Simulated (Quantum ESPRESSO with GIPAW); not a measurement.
# ¹³C powder pattern of C₃H₄O₄ at rest

C₃H₄O₄ in the triclinic space group P1̄. GIPAW with PBE, as programmed for Quantum ESPRESSO, gave the shielding tensors, after the atoms had been relaxed with PBE-D3(BJ) in the given cell. The plot shows what one of the C sites, C(2), would give in a powder that doesn't spin, from the shielding tensor alone; couplings to other nuclei are left out, and 2.8 ppm of broadening is added. No reference line is used, so all values count from the isotropic shift.

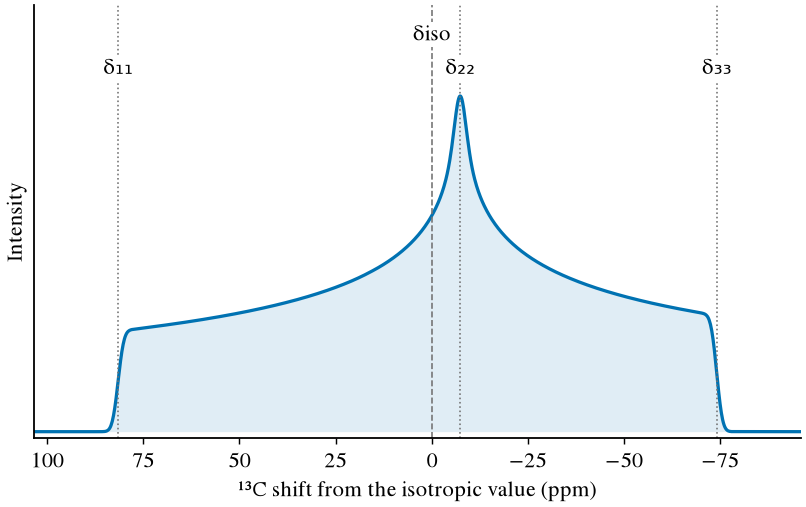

C(2) has two O and one C at 1.24 to 1.52 Å. The pattern begins at δ₁₁ = 81.5 ppm, peaks at δ₂₂ = −7.4 ppm and ends at δ₃₃ = −74.1 ppm: the shifts with the field along each of the tensor's own axes. The span is 155.6 ppm. Fast spinning at the magic angle would gather all this into one line at zero, the mean of the three. The most shielded direction (δ₃₃) stands at right angles to the plane of the three O and C neighbours.

Values given without a source come from calculations.

Measured cost of this study's runs, whether or not they are used above (PBE, H4C3O4, 22 atoms, k-mesh 3×3×2, cutoff 55 Ry), all on 8 MPI ranks of Arm Neoverse V2, shared host:

| program | run | wall time |
| --- | --- | --- |
| Quantum ESPRESSO's pw.x | SCF | 72 s |
| Quantum ESPRESSO's gipaw.x | NMR shieldings | 7.8 min |

Each time is that of one step. Some steps read the files of earlier runs, which need not all be listed here.

[This study's Quantum ESPRESSO runs used a patched development version (8.0dev).]
